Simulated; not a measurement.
## Where V_Ga puts its levels in the gap of GaN (P6_3mc)

Charge states of V_Ga in GaN (P6_3mc), set against the band edges. Model: a cell of 72 host atoms with 1 Ga taken out.

Calculated with an electronic-structure code; place-levels on HSE06 runs: charge-transition levels and formation energies with image-charge correction and potential alignment at the atomic sites; PAW set soft_1.

**What experiment says.**

“Vacancy defect in bulk and at (10overline10) surface of GaN: A combined first-principles theoretical and experimental analysis” (2017, arxiv:1710.05670) quotes from earlier work for GaN, wurtzite (bulk w-GaN, literature, 300 K): band gap (direct gap at Gamma) 3.4 eV [Rounded room-temperature literature value quoted in passing in the theory part].

### 1. The structure

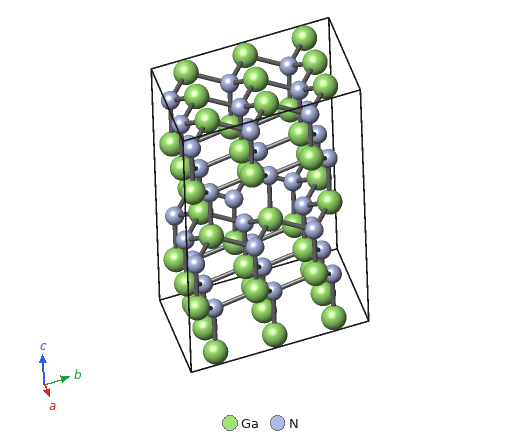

Start, viewed slightly off an axis; gallium green, nitrogen light blue. Some periodic images of atoms are drawn too.

The cell holds 71 atoms: 35 Ga and 36 N. Its edges and angles: a = 9.550 Å, b = 9.550 Å, c = 10.368 Å, α = 90.0°, β = 90.0°, γ = 120.0°. It derives from GaN (space group P6_3mc). Nearest the centre at fractional (0.444, 0.556, 0.500): N42 at 1.95 Å, N11 at 1.95 Å, N34 at 1.95 Å, N39 at 1.95 Å, Ga40 at 3.18 Å, Ga9 at 3.18 Å, Ga33 at 3.18 Å, Ga44 at 3.18 Å.

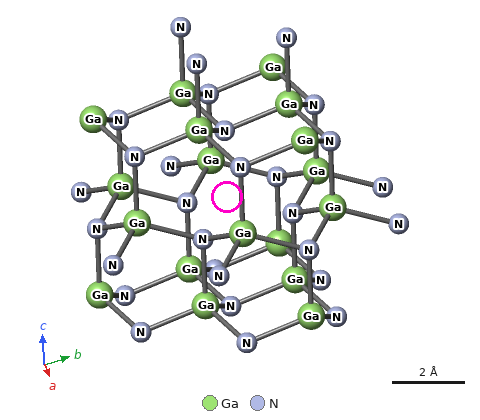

The atoms within 5 Å of the centre. A ring marks the centre wherever it is empty.

Coordinates:

```xyz
71
Lattice="9.5498 0.0000 0.0000 -4.7749 8.2704 0.0000 0.0000 0.0000 10.3677" Properties=species:S:1:pos:R:3 pbc="T T T"
Ga    1.5916    0.9189    2.5873
Ga    0.0000    1.8379    5.1792
N     1.5916    0.9189    4.5405
N     0.0000    1.8379    1.9486
Ga    1.5916    0.9189    7.7711
Ga    0.0000    1.8379   10.3630
N     1.5916    0.9189    9.7243
N     0.0000    1.8379    7.1324
Ga    0.0000    3.6757    2.5873
Ga   -1.5916    4.5947    5.1792
N     0.0000    3.6757    4.5405
N    -1.5916    4.5947    1.9486
Ga    0.0000    3.6757    7.7711
Ga   -1.5916    4.5947   10.3630
N     0.0000    3.6757    9.7243
N    -1.5916    4.5947    7.1324
Ga   -1.5916    6.4325    2.5873
Ga   -3.1833    7.3515    5.1792
N    -1.5916    6.4325    4.5405
N    -3.1833    7.3515    1.9486
Ga   -1.5916    6.4325    7.7711
Ga   -3.1833    7.3515   10.3630
N    -1.5916    6.4325    9.7243
N    -3.1833    7.3515    7.1324
Ga    4.7749    0.9189    2.5873
Ga    3.1833    1.8379    5.1792
N     4.7749    0.9189    4.5405
N     3.1833    1.8379    1.9486
Ga    4.7749    0.9189    7.7711
Ga    3.1833    1.8379   10.3630
N     4.7749    0.9189    9.7243
N     3.1833    1.8379    7.1324
Ga    3.1833    3.6757    2.5873
N     3.1833    3.6757    4.5405
N     1.5916    4.5947    1.9486
Ga    3.1833    3.6757    7.7711
Ga    1.5916    4.5947   10.3630
N     3.1833    3.6757    9.7243
N     1.5916    4.5947    7.1324
Ga    1.5916    6.4325    2.5873
Ga    0.0000    7.3515    5.1792
N     1.5916    6.4325    4.5405
N     0.0000    7.3515    1.9486
Ga    1.5916    6.4325    7.7711
Ga    0.0000    7.3515   10.3630
N     1.5916    6.4325    9.7243
N     0.0000    7.3515    7.1324
Ga    7.9582    0.9189    2.5873
Ga    6.3665    1.8379    5.1792
N     7.9582    0.9189    4.5405
N     6.3665    1.8379    1.9486
Ga    7.9582    0.9189    7.7711
Ga    6.3665    1.8379   10.3630
N     7.9582    0.9189    9.7243
N     6.3665    1.8379    7.1324
Ga    6.3665    3.6757    2.5873
Ga    4.7749    4.5947    5.1792
N     6.3665    3.6757    4.5405
N     4.7749    4.5947    1.9486
Ga    6.3665    3.6757    7.7711
Ga    4.7749    4.5947   10.3630
N     6.3665    3.6757    9.7243
N     4.7749    4.5947    7.1324
Ga    4.7749    6.4325    2.5873
Ga    3.1833    7.3515    5.1792
N     4.7749    6.4325    4.5405
N     3.1833    7.3515    1.9486
Ga    4.7749    6.4325    7.7711
Ga    3.1833    7.3515   10.3630
N     4.7749    6.4325    9.7243
N     3.1833    7.3515    7.1324
```

Screening for the image-charge correction: ε∞ = (5.83, 5.83, 6.02), ε0 = (10.10, 10.10, 11.19), computed on the host (DFPT, PBEsol).

The cell's shortest repeat is 9.5 Å.

### 2. Charge states

Levels follow from differences of total energies between charge states, each relaxed by itself.

Each atom starts 0.05 Å or so off its site in a random direction: a symmetric start keeps its symmetry, and would miss off-centre moves and Jahn–Teller distortions. Forces are taken at one point at (¼, ¼, ¼). The cell holds 3 electrons more than the neutral one, with a uniform background that keeps it neutral on the whole.

One state's input; the others differ in charge, spin, start and seed, and in occupations where the table says so.

Contents of qm3.relax/input.yaml:

```yaml
crystal:
  lattice:
    - [3.18327261, 0.0, 0.0]
    - [-1.5916363, 2.75679494, 0.0]
    - [0.0, 0.0, 5.18383173]
  atoms:
    - { symbol: Ga, position: [0.666667, 0.333333, 0.499106] }
    - { symbol: Ga, position: [0.333333, 0.666667, 0.999106] }
    - { symbol: "N", position: [0.666667, 0.333333, 0.875894] }
    - { symbol: "N", position: [0.333333, 0.666667, 0.375894] }
  supercell: [3, 3, 2]
  defects: [{ vacancy: 33 }]
total_charge: -3
basis:
  ecutwfc: 500
  xc_grid: 2
hamiltonian:
  xc: r2scan
  pseudopotentials: { kind: paw, paw: { folder: soft_1 } }
kpoints:
  mp_grid: { grid: [1, 1, 1], shift: [0.25, 0.25, 0.25] }
scf:
  occupations: { method: fixed }
  max_iter: 80
output:
  forces: true
  charged_corrections:
    epsilon: [5.83, 5.83, 6.02]
    static_epsilon: [10.1, 10.1, 11.19]
    defect_position: [0.444444, 0.555556, 0.499553]
relax:
  f_tol: 0.02
  max_steps: 60
  random_displacement: { amplitude: 0.05, seed: 3550 }
checkpoint:
  write: "../qm3.relax.run"
  compress: false
  write_wavefunctions: true
  write_every: 100000
```

On the command line:

```console
dft run input.yaml --threads 32 --pin off --max-ram 84787MiB --backend cuda --events-out ev --progress --plain --runs-dir out --max-vram 78GiB
```

Exact exchange opens the gap and lessens the self-interaction that spreads bound carriers; this run is a single point that starts from the saved hybrid relaxation.

The run of this state that the levels use, under HSE06:

Contents of qm3.hyb/input.yaml:

```yaml
crystal:
  checkpoint: "../qm3.hrelax.run"
  host: checkpoint
total_charge: -3
basis:
  ecutwfc: 420
  xc_grid: 2
hamiltonian:
  xc: hse06
  pseudopotentials: { kind: paw, paw: { folder: soft_1 } }
kpoints:
  mp_grid: { grid: [1, 1, 1], shift: [0.25, 0.25, 0.25] }
scf:
  occupations: { method: fermi_dirac, width: 0.01 }
  max_iter: 80
output:
  forces: true
  charged_corrections:
    epsilon: [5.83, 5.83, 6.02]
    static_epsilon: [10.1, 10.1, 11.19]
    defect_position: [0.444444, 0.555556, 0.499553]
  eigenvalues: true
  eigenstates: { localisation: true }
checkpoint:
  read: "../qm3.hrelax.run"
  write: "../qm3.hyb.run"
  compress: false
  write_wavefunctions: false
  write_every: 100000
```

Relaxations under r2SCAN at one point at (¼, ¼, ¼); times on 1 × NVIDIA GB200 with 32 threads of Arm Neoverse V2, shared host:

| charge | moment (μB) | occupations | outcome | steps | largest displacement against the far atoms (Å) | time |
| --- | --- | --- | --- | --- | --- | --- |
| −3 | 0 | fixed | converged | 6 | 0.17 | 6.2 s |
| −2 | 1 | fixed | converged | 7 | 0.19 | 13 s |
| −1 | 0 | fixed | not converged | - | - | 4 s |
| −1 | 0 | fermi-dirac | converged | 6 | 0.18 | 9 s |
| −1 | 2 | fixed | converged | 7 | 0.18 | 12 s |
| 0 | 1 | fixed | converged | 11 | 0.24 | 17 s |
| 0 | 3 | fixed | converged | 6 | 0.21 | 10 s |
| +1 | 0 | fixed | converged | 5 | 0.22 | 6.7 s |
| +1 | 2 | fixed | converged | 5 | 0.25 | 7.1 s |
| +1 | 4 | fixed | converged | 6 | 0.25 | 8.1 s |

Relaxations under HSE06 at one point at (¼, ¼, ¼); times on 1 × NVIDIA GB200 with 32 threads of Arm Neoverse V2, shared host:

| charge | moment (μB) | occupations | outcome | steps | largest displacement against the far atoms (Å) | time |
| --- | --- | --- | --- | --- | --- | --- |
| −3 | 0 | fixed | converged | 3 | 0.19 | 16 s |
| −2 | 1 | fixed | converged | 5 | 0.23 | 46 s |
| −1 | 0 | fermi-dirac | converged | 3 | 0.19 | 24 s |
| −1 | 2 | fixed | converged | 6 | 0.24 | 58 s |
| 0 | 1 | fixed | converged | 4 | 0.25 | 38 s |
| 0 | 3 | fixed | converged | 5 | 0.23 | 47 s |
| +1 | 0 | fixed | converged | 4 | 0.25 | 23 s |
| +1 | 2 | fixed | converged | 3 | 0.25 | 26 s |
| +1 | 4 | fixed | converged | 3 | 0.26 | 25 s |

Single points under HSE06 at one point at (¼, ¼, ¼); times on 1 × NVIDIA GB200 with 32 threads of Arm Neoverse V2, shared host:

| charge | moment (μB) | occupations | outcome | time |
| --- | --- | --- | --- | --- |
| −3 | 0 | fermi-dirac | converged | 6.5 s |
| −2 | 1 | fermi-dirac | converged | 17 s |
| −1 | 0 | fermi-dirac | converged | 7 s |
| −1 | 2 | fermi-dirac | converged | 16 s |
| 0 | 1 | fermi-dirac | converged | 16 s |
| 0 | 3 | fermi-dirac | converged | 17 s |
| +1 | 0 | fermi-dirac | converged | 8 s |
| +1 | 2 | fermi-dirac | converged | 17 s |
| +1 | 4 | fermi-dirac | converged | 16 s |

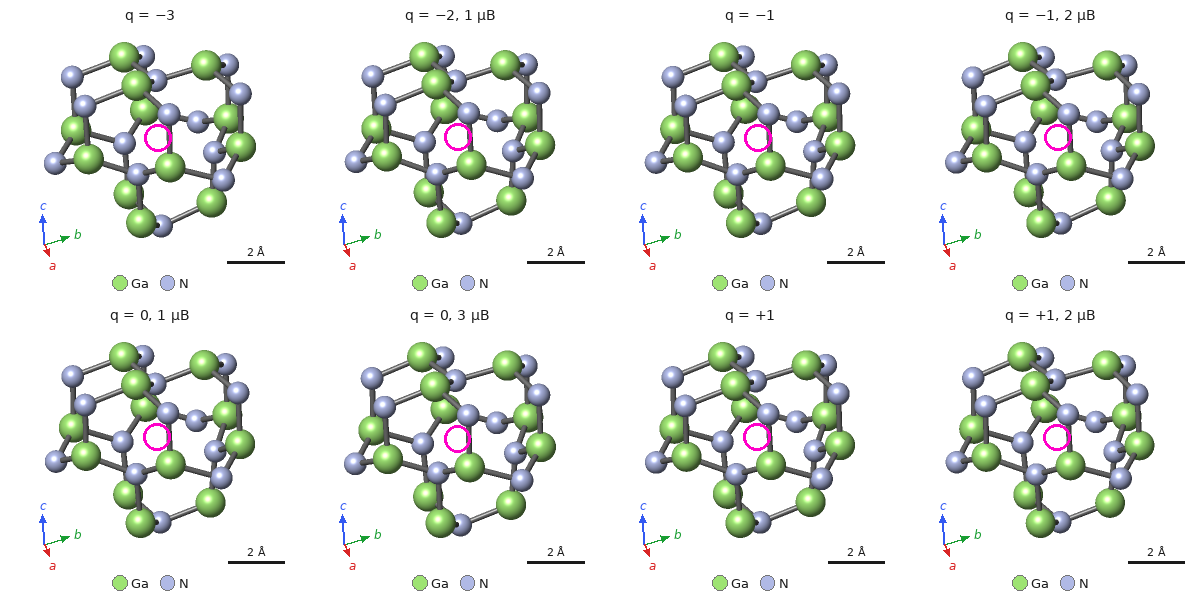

The structures near the centre after relaxation with HSE06, by charge. A ring marks the centre wherever it is empty.

Distances (Å) from the ideal centre to the nearest atoms after relaxation with HSE06:

| charge | moment (μB) | 1. | 2. | 3. | 4. | 5. | 6. |
| --- | --- | --- | --- | --- | --- | --- | --- |
| −3 | 0 | N 2.09 | N 2.09 | N 2.09 | N 2.15 | Ga 3.12 | Ga 3.12 |
| −2 | 1 | N 2.08 | N 2.09 | N 2.12 | N 2.16 | Ga 3.12 | Ga 3.13 |
| −1 | 0 | N 2.10 | N 2.12 | N 2.13 | N 2.13 | Ga 3.13 | Ga 3.15 |
| −1 | 2 | N 2.04 | N 2.05 | N 2.15 | N 2.19 | Ga 3.12 | Ga 3.12 |
| 0 | 1 | N 1.99 | N 2.19 | N 2.20 | N 2.20 | Ga 3.12 | Ga 3.13 |
| 0 | 3 | N 2.01 | N 2.17 | N 2.18 | N 2.18 | Ga 3.14 | Ga 3.14 |
| +1 | 0 | N 2.13 | N 2.17 | N 2.18 | N 2.19 | Ga 3.17 | Ga 3.17 |
| +1 | 2 | N 2.19 | N 2.19 | N 2.19 | N 2.20 | Ga 3.21 | Ga 3.21 |
| +1 | 4 | N 2.19 | N 2.19 | N 2.20 | N 2.21 | Ga 3.21 | Ga 3.21 |

### 3. Placing the levels, r2SCAN

r2SCAN is run to see how far the result rests on the functional, though not on the errors that semilocal functionals share; the sampling changes too, to a 2×2×2 shifted mesh, so differences hold both changes.

Contents of qm3.semi/input.yaml:

```yaml
crystal:
  checkpoint: "../qm3.relax.run"
  host: checkpoint
total_charge: -3
basis:
  ecutwfc: 500
  xc_grid: 2
hamiltonian:
  xc: r2scan
  pseudopotentials: { kind: paw, paw: { folder: soft_1 } }
kpoints:
  mp_grid: { grid: [2, 2, 2], shift: [0.5, 0.5, 0.5] }
scf:
  occupations: { method: fermi_dirac, width: 0.01 }
  max_iter: 80
output:
  forces: true
  charged_corrections:
    epsilon: [5.83, 5.83, 6.02]
    static_epsilon: [10.1, 10.1, 11.19]
    defect_position: [0.444444, 0.555556, 0.499553]
  eigenvalues: true
  eigenstates: { localisation: true }
checkpoint:
  read: "../qm3.relax.run"
  write: "../qm3.semi.run"
  compress: false
  write_wavefunctions: false
  write_every: 100000
```

Elapsed: 3.4 s, on 1 × NVIDIA GB200 with 32 threads of Arm Neoverse V2, shared host; peak memory 1.6 GiB; 24 s of CPU time.

Contents of levels.semi.yaml:

```yaml
host:
  run: host.semi.run
states: [qm3.semi.run, qm2_M1.semi.run, qm1.semi.run, qm1_M2.semi.run, q0_M1.semi.run, q0_M3.semi.run, qp1.semi.run, qp1_M2.semi.run, qp1_M4.semi.run]
geometry_from:
  qm3.semi.run: qm3.relax.run
  qm2_M1.semi.run: qm2_M1.relax.run
  qm1.semi.run: qm1.relax_smeared.run
  qm1_M2.semi.run: qm1_M2.relax.run
  q0_M1.semi.run: q0_M1.relax.run
  q0_M3.semi.run: q0_M3.relax.run
  qp1.semi.run: qp1.relax.run
  qp1_M2.semi.run: qp1_M2.relax.run
  qp1_M4.semi.run: qp1_M4.relax.run
  host.semi.run: host.relax.run
chemical_potentials:
  Ga:
    energy: -3790.270342
    dataset: <sha256 of the dataset>
```

On the command line:

```console
dft place-levels levels.semi.yaml -- --threads 32 --pin off --max-ram 84787MiB --backend cuda --max-vram 78GiB
```

Numbers of over 12 decimals in the logs are rounded to 6 here.

What it wrote:

```text
(+1/0) 0.003 eV above the valence edge, 2.349 eV under the conduction edge
(0/-1) 0.883 eV above the valence edge, 1.468 eV under the conduction edge
(-1/-2) 1.454 eV above the valence edge, 0.897 eV under the conduction edge
(-2/-3) 1.956 eV above the valence edge, 0.395 eV under the conduction edge
formation energy of charge +1: +7.443 eV with the Fermi level at the valence edge
formation energy of charge 0: +7.446 eV with the Fermi level at the valence edge
formation energy of charge -1: +8.329 eV with the Fermi level at the valence edge
formation energy of charge -2: +9.784 eV with the Fermi level at the valence edge
formation energy of charge -3: +11.740 eV with the Fermi level at the valence edge
  edges by r2scan, gap 2.352 eV; the host is sampled to repeats of 19.10 Å
[... the lines on each state left out ...]
```

Run time: 0.52 s. Hardware: 32 threads.

Under r2SCAN the gap is 2.35 eV, (+1/0) 0.00, (0/−1) 0.88, (−1/−2) 1.45, (−2/−3) 1.96 eV.

[end of part 1 of 2]

[Logs are printed without paths, hosts, clocks, repeated set-up lines and the standing remarks that a program may print on its own settings, such as how far it seeks lower states.]

[Hosts, paths, dates, database ids (printed as entryN), source tags and the programs' standing remarks are cut or masked in the printed files.]

[Where a table of states has a column of steps, it counts the stored structures, which are thinned; the runs took as many ionic steps or more.]

[A defect's name tells the site on which it was built; relaxed atoms can leave that site.]

[For some hosts the program warned that the k-mesh of the response run may be too coarse for force constants and the static dielectric constant; such warnings are not shown here.]
